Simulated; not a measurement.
# MoTe₂ and WTe₂ side by side

MoTe₂ and WTe₂ in single layers of one structure, both from a PBE calculation by the program. They differ in one element alone, Mo and W, which stand in one column of the periodic table. Each panel has its zero at its own valence-band top.

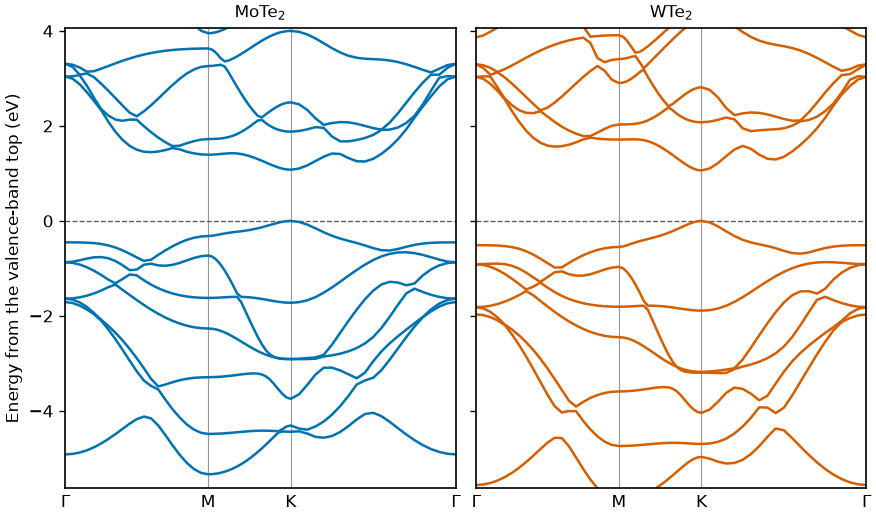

```
compound  a (Å)  gap on the path (eV)    kind  valence top  conduction bottom
   MoTe₂   3.56                  1.08  direct            K                  K
    WTe₂   3.56                  1.06  direct            K                  K
```

From MoTe₂ to WTe₂ the gap falls, from 1.08 to 1.06 eV. Both gaps are direct on this path. Spin–orbit coupling is left out, which matters most for the heaviest of them.

Run times and hardware (SCF and bands, PBE, 3 atoms, k-mesh 15×15×1, cutoff 420 eV), all on 4 threads of Arm Neoverse V2, shared host:

| formula | wall time |
| --- | --- |
| Te2Mo | 7.7 s |
| Te2W | 6.9 s |
